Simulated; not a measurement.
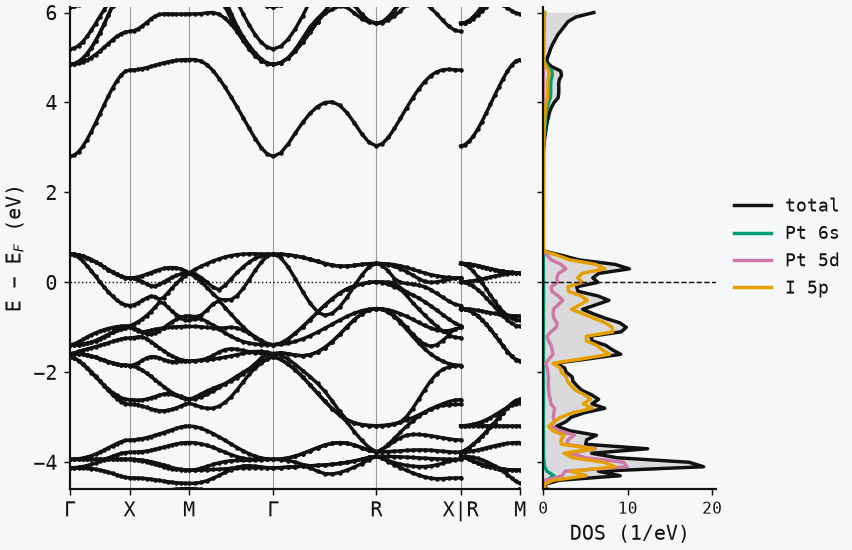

Band structure and density of states. Energies are counted from the Fermi level. The partial curves are projected on Löwdin-orthogonalised atomic shells; they sum to less than the total at higher energies, where shells without a projector contribute.

Calculation on PtI$_{4}$, space group P-43m (No. 215), 5 atoms in the cell; a = 5.73 Å, b = 5.73 Å, c = 5.73 Å, α = 90.00°, β = 90.00°, γ = 90.00°.

Level of theory: DFT PBE, scalar-relativistic, plane waves, PAW, no spin polarisation, 8×8×8 k mesh, 420 eV cutoff, Gaussian smearing of 0.1 eV.

**Metal, semiconductor or insulator?**

A metal: bands cross the Fermi level along this path.

**By band count a gap could open at this filling. What closes it?**

The last band that the electron count would fill rises to 0.63 eV above the Fermi level at Γ, leaving holes there, and the next band dips to 0.16 eV below it between M and Γ, holding electrons: an overlap of 0.79 eV.

**Which states dominate at the Fermi level?**

By projected weight, the states within 0.3 eV of the Fermi level are I 5p (70 %) and Pt 5d (25 %).

**Where is the centre of the Pt 5d band?**

Over the range shown, the centre of the Pt 5d weight lies 2.5 eV below the Fermi level, and about 85 % of the shell is filled.

The structure is an invented one, so it need not be a known or stable phase. Spin-orbit coupling is left out, which matters for Pt.

The PBE single point behind this (5 atoms in its input) took 2.9 min of wall time on one thread of Intel Xeon Platinum 8259CL (Skylake/Cascade Lake), with a peak memory of 0.84 GiB. Launch command: `dft run input.yaml --threads 1 --pin off --max-ram 2048MiB --backend cpu --events-out ev --progress --plain --runs-dir out`. The host was shared, so the time is rough. The program was a development build.
